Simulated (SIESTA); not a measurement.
## CaIrO$_{3}$: 6 runs along one coordinate

System: CaIrO$_{3}$ (Cmcm, 10 atoms in the cell).
Method: Kohn-Sham DFT of a periodic cell, PBEsol, PseudoDojo 0.4 standard, converted to PSML, no spin polarisation (SIESTA 5.4.2).

The 6 runs differ only in the geometry, by an even scaling of the cell at fixed fractional positions. The structure derives from an entry of the Crystallography Open Database.

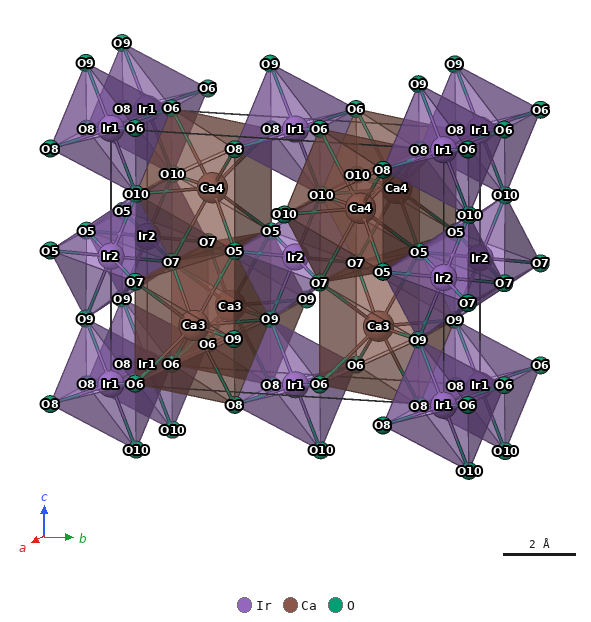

Figure 1. The structure of run 4 (polyhedral view of the cell 2 times as large as that of the calculation, set on its symmetry axes, seen slightly off an axis; polyhedra are completed across the faces of the cell; atoms are numbered from 1 in the order of the input). An atom can appear more than once, as a periodic image.

### Input of run 4
```
SystemName                      CaIrO3
SystemLabel                     CaIrO3
NumberOfSpecies                 3
NumberOfAtoms                   10
%block ChemicalSpeciesLabel
  1  77 Ir
  2  20 Ca
  3   8 O
%endblock ChemicalSpeciesLabel

LatticeConstant                 1.0 Ang
%block LatticeVectors
     1.5733000000    -4.9345000000     0.0000000000
     1.5733000000     4.9345000000     0.0000000000
     0.0000000000     0.0000000000     7.3019000000
%endblock LatticeVectors
AtomicCoordinatesFormat         Fractional
%block AtomicCoordinatesAndAtomicSpecies
     0.0000000000     0.0000000000     0.0000000000  1  Ir
     0.0000000000     0.0000000000     0.5000000000  1  Ir
     0.7502000000     0.2498000000     0.2500000000  2  Ca
     0.2498000000     0.7502000000     0.7500000000  2  Ca
     0.6276000000     0.3724000000     0.5505000000  3  O
     0.3724000000     0.6276000000     0.0505000000  3  O
     0.3724000000     0.6276000000     0.4495000000  3  O
     0.6276000000     0.3724000000     0.9495000000  3  O
     0.0756000000     0.9244000000     0.2500000000  3  O
     0.9244000000     0.0756000000     0.7500000000  3  O
%endblock AtomicCoordinatesAndAtomicSpecies

%block kgrid.MonkhorstPack
    7   0   0  0.0
    0   7   0  0.0
    0   0   3  0.0
%endblock kgrid.MonkhorstPack
XC.Functional                   GGA
XC.Authors                      PBEsol
PAO.BasisSize                   DZP
PAO.EnergyShift                 0.003 Ry
Mesh.Cutoff                     800 Ry
OccupationFunction              FD
ElectronicTemperature           0.05 eV
MaxSCFIterations                120
SCF.MustConverge                false
SCF.Mixer.Method                Pulay
SCF.Mixer.Weight                0.25
SCF.Mixer.History               8
SCF.DM.Tolerance                5.0e-05
SCF.H.Tolerance                 1.0e-03 eV
WriteForces                     true
Charge.Mulliken                 end
%block PAO.Basis
  Ir 5
  n=5 0 2
    2.799 0.000
  n=6 0 2
    6.762 0.000
  n=5 1 2
    3.326 0.000
  n=6 1 1
    6.762
  n=5 2 2
    5.613 0.000
  Ca 5
  n=3 0 2
    3.547 0.000
  n=4 0 2
    9.500 0.000
  n=3 1 2
    4.089 0.000
  n=4 1 1
    9.500
  n=3 2 1
    7.000
%endblock PAO.Basis
```

Command:
```bash
siesta < CaIrO3.fdf > CaIrO3.out 2>&1
```

Lattice vectors (Å) and fractional positions of run 4:
```
   1.573300   -4.934500    0.000000
   1.573300    4.934500    0.000000
   0.000000    0.000000    7.301900
Ir  0.000000  0.000000  0.000000
Ir  0.000000  0.000000  0.500000
Ca  0.750200  0.249800  0.250000
Ca  0.249800  0.750200  0.750000
O   0.627600  0.372400  0.550500
O   0.372400  0.627600  0.050500
O   0.372400  0.627600  0.449500
O   0.627600  0.372400  0.949500
O   0.075600  0.924400  0.250000
O   0.924400  0.075600  0.750000
```

Run 5 differs from it as follows:
```diff
-     1.5733000000    -4.9345000000     0.0000000000
-     1.5733000000     4.9345000000     0.0000000000
-     0.0000000000     0.0000000000     7.3019000000
+     1.5837195090    -4.9671797603     0.0000000000
+     1.5837195090     4.9671797603     0.0000000000
+     0.0000000000     0.0000000000     7.3502583629
```

### Results, with one run withheld

| run | volume per atom (Å³) | free energy per atom, from the lowest run given (meV) | pressure (GPa) |
| --- | --- | --- | --- |
| 1 | 10.657 | 29.98 | 15.19 |
| 2 | 10.884 | 12.60 | 9.48 |
| 3 | 11.111 | 2.89 | 4.35 |
| 4 | 11.338 | 0.00 | −0.18 |
| 5 | 11.564 | ? | ? |
| 6 | 11.791 | 11.91 | −7.94 |

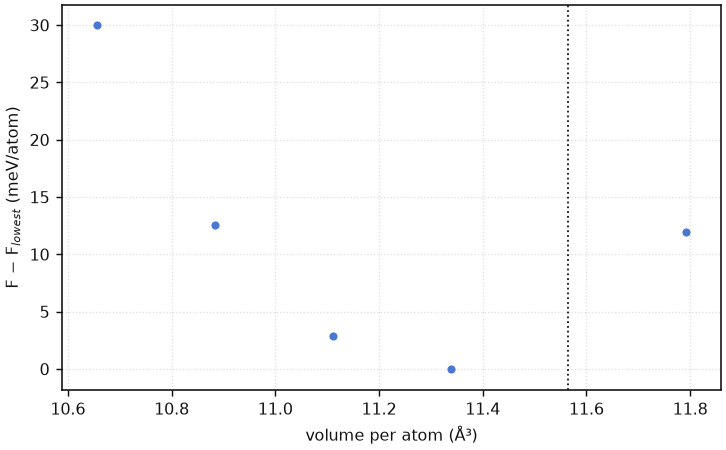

Figure 2. Free energy per atom of the runs given; the dotted line marks run 5.

Estimate the energy of run 5 from the others.

A cubic polynomial in V^(−2/3) (the Birch–Murnaghan form), fitted to the 5 runs given, misses them by at most 0.01 meV per atom. With x = V^(−2/3) − 0.20042 Å⁻², it reads F = 2.03 + 1893.1 x + 4.4191e+05 x² + 6.1376e+05 x³ (meV per atom). At run 5 it gives 3.22 meV per atom, and the run itself gives 3.21. The slope of the fit gives a pressure −dF/dV of −4.27 GPa there, and the run prints −4.28 GPa. The fit has its minimum at 11.327 Å³ per atom, where V d²F/dV² gives 216 GPa. Cell shape and fractional positions are held, so this is the stiffness under even scaling; the relaxed bulk modulus wasn't computed.

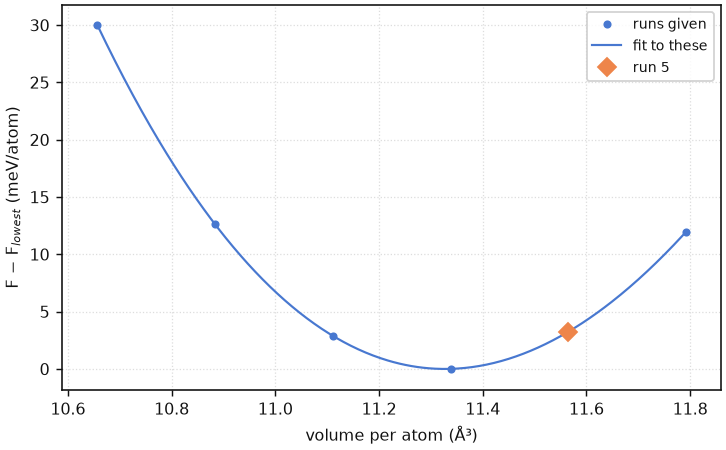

Figure 3. The fit and the withheld run.

### Some lines of the output (run 5)
```
[...]
outcell: Cell volume (Ang**3)        :    115.6434
stepf: Fermi-Dirac step function
siesta: Etot    =    -11003.322613
siesta: FreeEng =    -11003.360751
        iscf     Eharris(eV)        E_KS(eV)     FreeEng(eV)     dDmax    Ef(eV) dHmax(eV)
siesta: E_KS(eV) =           -11054.7928
siesta: E_KS - E_eggbox =    -11054.7928
siesta: Etot    =    -11054.792778
siesta: FreeEng =    -11054.862064
siesta:         Fermi =      -6.345230
siesta: Cell volume =        115.643371 Ang**3
    Orbital volume contribution        =           7.143306 eV
```

Notes on the run: xc_check: WARNING: Pseudopotential generated with GGA PBE functional. Points of doubt noted for this run: mulliken charges of long orbitals; valence orbitals made in semicore potential. Spin–orbit coupling is left out, which matters for Ir. With a small basis of atomic orbitals these values can differ much from converged plane-wave results.

Timing: 6 timed runs behind this (PBEsol single point; inputs of 10 atoms) needed 5.9 to 7.2 min of wall time each (median 6.6 min), on one thread of Arm Neoverse V2. The hosts were shared with other jobs.
